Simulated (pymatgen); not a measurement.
# Two forms of NiH₂SeO₅ told apart by their powder lines

NiH₂SeO₅ is shown here in two structures: monoclinic C2/c with a = 6.879 Å, b = 8.038 Å, c = 7.494 Å and β = 117.2°, and triclinic P1̄ with a = 5.167 Å, b = 5.170 Å, c = 7.965 Å, α = 72.0°, β = 71.9° and γ = 87.9°; both cells were computed by DFT. Both X-ray powder patterns were calculated from the crystal structure from 0° to 30° for X-rays of 1.39222 Å (kinematic theory, neutral, spherical atoms, the atoms at rest). Lines under 1 % of the strongest are left out.

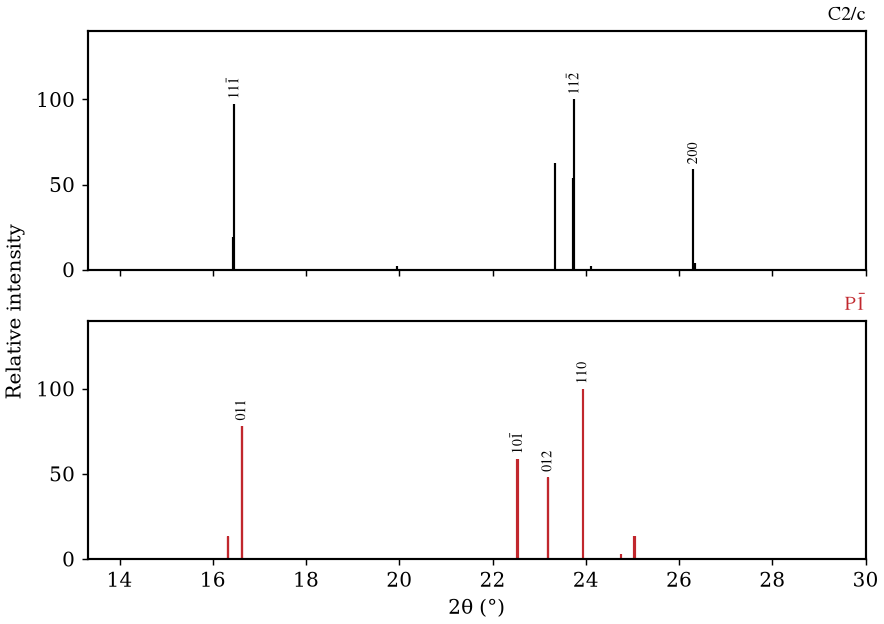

A line at 26.31° (59 %) points to C2/c: P1̄ has none within 0.6° of it. A line at 22.54° (59 %) points to P1̄: C2/c has none within 0.6° of it. The C2/c form takes 10.2 Å³ an atom, the P1̄ form 10.7 Å³. The simulation doesn't tell which of the two is stable.

What the underlying runs cost (pymatgen, X-ray powder pattern, NiH2SeO5): 2 runs, 1.3 s each, on 1 thread of Arm Neoverse V2, shared host.
